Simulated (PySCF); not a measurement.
**SiO (SMILES O=[Si]): B3LYP/def2-TZVPPD**

Aim: the vertical ionisation energy of SiO at B3LYP/def2-TZVPPD, from 2 runs. The job is set up through a Python script.

The results are computed with PySCF 2.14.0.

5 further runs of the same task are left out: 5 set aside as unsound or not needed.

**Experimental background.**

The adiabatic ionisation energy of gaseous SiO is estimated as $11.59 \pm 0.01$ eV from 1+1 REMPI of a laser-ablated plume in a Paul trap, allowing for a lowering of the threshold by the trap field of at most about 17 meV [1]. An earlier photoelectron value, quoted in the same work, is $11.61 \pm 0.01$ eV [1]. The two agree within their uncertainties, though the photoelectron value is reported to disagree with an earlier fit to a Rydberg series [1].

The $A\,^1\Pi \leftarrow X\,^1\Sigma^+$ absorption of SiO in solid neon is a vibrational progression that starts at about 235 nm at 6 K [2] and extends to shorter wavelengths. A very weak progression from laser-vaporised $\mathrm{Mg_2SiO_4}$, also in neon, originates at 234 nm at 6.3 K [3]. In the gas, REMPI places the (5,0) band at 213.977 nm and the (6,0) band at 210.47 nm [1]. These are origins and single vibronic bands, not vertical excitation energies.

The Si–O stretching fundamental in solid neon lies at 1228 $\mathrm{cm^{-1}}$ at 6.3 K [3]; a second study, at 6.5 K, finds 1228.5 $\mathrm{cm^{-1}}$ in one experiment and 1228.0 $\mathrm{cm^{-1}}$ in the others [4]. Anharmonicity puts the harmonic wavenumber of the free molecule roughly 12 $\mathrm{cm^{-1}}$ above its fundamental.

Sources

[1] "IP determination and 1+1 REMPI spectrum of SiO at 210-220 nm with implications for SiO$^{+}$ ion trap loading" (2017, arXiv:1710.08905)
[2] "Formation of silicon oxide grains at low temperature" (2013, arXiv:1312.5517)
[3] "Cold condensation of dust in the ISM" (2015, arXiv:1502.00388)
[4] "Separate silicate and carbonaceous solids formed from mixed atomic and molecular species diffusing in neon ice" (2020, arXiv:2002.10728)

The runs below aren't set against these values.

## 1. The system as given

SiO has 2 atoms, charge 0, and is taken as a singlet. As SMILES, `O=[Si]`. The coordinates come from a PBE0-D4/def2-TZVP relaxation.

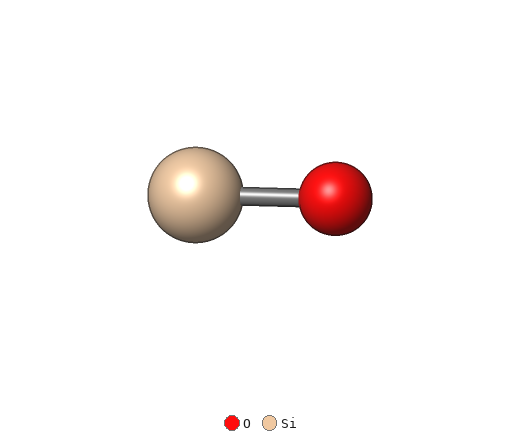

The structure, seen from a chosen angle (oxygen red, silicon light orange).

## 2. The energy at B3LYP/def2-TZVPPD

Input file calc.py:

```python
from pyscf import gto, dft

mol = gto.M(
    atom='O -0.640700 0.231500 -0.324000; Si 0.640700 -0.231500 0.324000',
    max_memory=1860,
    verbose=4,
    spin=0,
    basis='def2-tzvppd',
)

ks = dft.RKS(mol)
ks.xc = 'b3lyp'
ks.conv_tol = 1e-10
ks.grids.level = 5
ks.kernel()
if not ks.converged:
    ks = ks.newton().run(ks.mo_coeff, ks.mo_occ)

etot = ks.e_tot
print(f'total energy: {etot:.8f} hartree')
```

Command:

```sh
OMP_NUM_THREADS=1 python calc.py
```

Output:

```text
PySCF version 2.14.0

[INPUT] num. atoms = 2
[INPUT] num. electrons = 22
[INPUT] charge = 0
[INPUT] spin (= nelec alpha-beta = 2S) = 0
[INPUT] symmetry False subgroup None
[INPUT] Mole.unit = angstrom
[INPUT] Symbol           X                Y                Z      unit          X                Y                Z       unit  Magmom
[INPUT]  1 O     -0.640700000000   0.231500000000  -0.324000000000 AA   -1.210747528009   0.437471597837  -0.612271264359 Bohr   0.0
[INPUT]  2 Si     0.640700000000  -0.231500000000   0.324000000000 AA    1.210747528009  -0.437471597837   0.612271264359 Bohr   0.0

nuclear repulsion = 39.2833323697854
number of shells = 30
number of NR pGTOs = 124
number of NR cGTOs = 88
basis = def2-tzvppd
ecp = {}

******** <class 'pyscf.dft.rks.RKS'> ********
method = RKS
initial guess = minao
damping factor = 0
level_shift factor = 0
DIIS = <class 'pyscf.scf.diis.CDIIS'>
diis_start_cycle = 1
diis_space = 8
diis_damp = 0
SCF conv_tol = 1e-10
SCF conv_tol_grad = None
SCF max_cycles = 50
direct_scf = True
direct_scf_tol = 1e-13
XC library pyscf.dft.libxc version 7.0.0
    S. Lehtola, C. Steigemann, M. J.T. Oliveira, and M. A.L. Marques.,  SoftwareX 7, 1–5 (2018)
XC functionals = b3lyp
    P. J. Stephens, F. J. Devlin, C. F. Chabalowski, and M. J. Frisch.,  J. Phys. Chem. 98, 11623 (1994)
radial grids:
    Treutler-Ahlrichs [JCP 102, 346 (1995); DOI:10.1063/1.469408] (M4) radial grids

becke partition: Becke, JCP 88, 2547 (1988); DOI:10.1063/1.454033
pruning grids: <function nwchem_prune>
grids dens level: 5
symmetrized grids: False
atomic radii adjust function: <function treutler_atomic_radii_adjust>
small_rho_cutoff = 0
Set gradient conv threshold to 1e-05
Initial guess from minao.
tot grids = 86536
init E= -364.784397310229
  HOMO = -0.317786908407093  LUMO = -0.0940487182744209  gap/eV = 6.08823
cycle= 1 E= -364.529333208941  delta_E= 0.255  |g|=  1.1  |ddm|=  1.2
  HOMO = -0.0863220301638776  LUMO = -1.95387963373585e-05  gap/eV = 2.34841
cycle= 2 E= -360.632983855174  delta_E=  3.9  |g|= 3.54  |ddm|= 2.54
  HOMO = -0.310882779470774  LUMO = -0.081695913491601  gap/eV = 6.23649
cycle= 3 E= -364.779352868153  delta_E= -4.15  |g|= 0.149  |ddm|= 2.25
  HOMO = -0.316861681419324  LUMO = -0.0871484316697879  gap/eV = 6.25082
cycle= 4 E= -364.786923420865  delta_E= -0.00757  |g|= 0.0628  |ddm|= 0.235
  HOMO = -0.314790925785195  LUMO = -0.0821934145156731  gap/eV = 6.32930
cycle= 5 E= -364.787680569505  delta_E= -0.000757  |g|= 0.0295  |ddm|= 0.0362
  HOMO = -0.316020307656805  LUMO = -0.0822930605592767  gap/eV = 6.36004
cycle= 6 E= -364.787847925955  delta_E= -0.000167  |g|= 0.0104  |ddm|= 0.0116
  HOMO = -0.316460546814702  LUMO = -0.0823794813193768  gap/eV = 6.36967
cycle= 7 E= -364.787869595957  delta_E= -2.17e-05  |g|= 0.00229  |ddm|= 0.00418
  HOMO = -0.316467174662255  LUMO = -0.0823133784616586  gap/eV = 6.37165
cycle= 8 E= -364.787870700443  delta_E= -1.1e-06  |g|= 8.67e-05  |ddm|= 0.00137
  HOMO = -0.316488071449167  LUMO = -0.0823324026673556  gap/eV = 6.37170
cycle= 9 E= -364.787870701648  delta_E= -1.21e-09  |g|= 4.87e-05  |ddm|= 0.000148
  HOMO = -0.316484336087255  LUMO = -0.0823305649404756  gap/eV = 6.37165
cycle= 10 E= -364.787870702066  delta_E= -4.18e-10  |g|= 9.41e-06  |ddm|= 2.74e-05
  HOMO = -0.316483943657655  LUMO = -0.0823305867168555  gap/eV = 6.37164
cycle= 11 E= -364.787870702087  delta_E= -2.13e-11  |g|= 4.21e-07  |ddm|= 6.33e-06
  HOMO = -0.31648388302433  LUMO = -0.0823305928185544  gap/eV = 6.37164
Extra cycle  E= -364.787870702085  delta_E= 2.16e-12  |g|= 1.21e-06  |ddm|= 9.62e-07
converged SCF energy = -364.787870702085
total energy: -364.78787070 hartree
```

Run time: 6.3 s. Hardware: 1 thread of Arm Neoverse V1, shared host; peak memory 0.4 GiB.

## 3. The doublet cation at the same level

Input file job.py:

```python
from pyscf import gto, dft

mol = gto.M(
    atom='''
O     -0.640700     0.231500    -0.324000
Si     0.640700    -0.231500     0.324000
''',
    max_memory=1860,
    basis='def2-tzvppd',
    verbose=3,
    spin=1,
    charge=1,
)

mf = dft.UKS(mol)
mf.xc = 'b3lyp'
mf.conv_tol = 1e-10
mf.grids.level = 5
mf.kernel()
if not mf.converged:
    mf = mf.newton().run(mf.mo_coeff, mf.mo_occ)

energy = mf.e_tot
print('E(%s) = %.9f' % ('B3LYP', energy))
```

Command:

```sh
OMP_NUM_THREADS=1 python job.py
```

Output:

```text
converged SCF energy = -364.366007599389  <S^2> = 0.75875236  2S+1 = 2.0087333
E(B3LYP) = -364.366007599
```

Wall time 13 s (1 thread of Arm Neoverse V1, shared host); peak memory 0.41 GiB.

## 4. Summary of results

Level: B3LYP/def2-TZVPPD.

| quantity | value |
| --- | --- |
| singlet SiO: total energy | -364.78787 Eh |
| singlet SiO: dipole moment | 3.19 D |
| singlet SiO: HOMO energy | -8.61 eV |
| singlet SiO: LUMO energy | -2.24 eV |
| singlet SiO: HOMO–LUMO gap | 6.37 eV |
| doublet cation: total energy | -364.36601 Eh |
| doublet cation: HOMO energy (highest over α and β) | -17.58 eV |
| doublet cation: LUMO energy (lowest over α and β) | -14.40 eV |
| doublet cation: ⟨S²⟩ | 0.759 |
| vertical ionisation energy (to the doublet cation) | 11.479 eV |

In words: The vertical ionisation energy comes to 11.48 eV (265 kcal/mol). The negative HOMO energy of the first species, 8.61 eV, lies 2.87 eV below that difference.
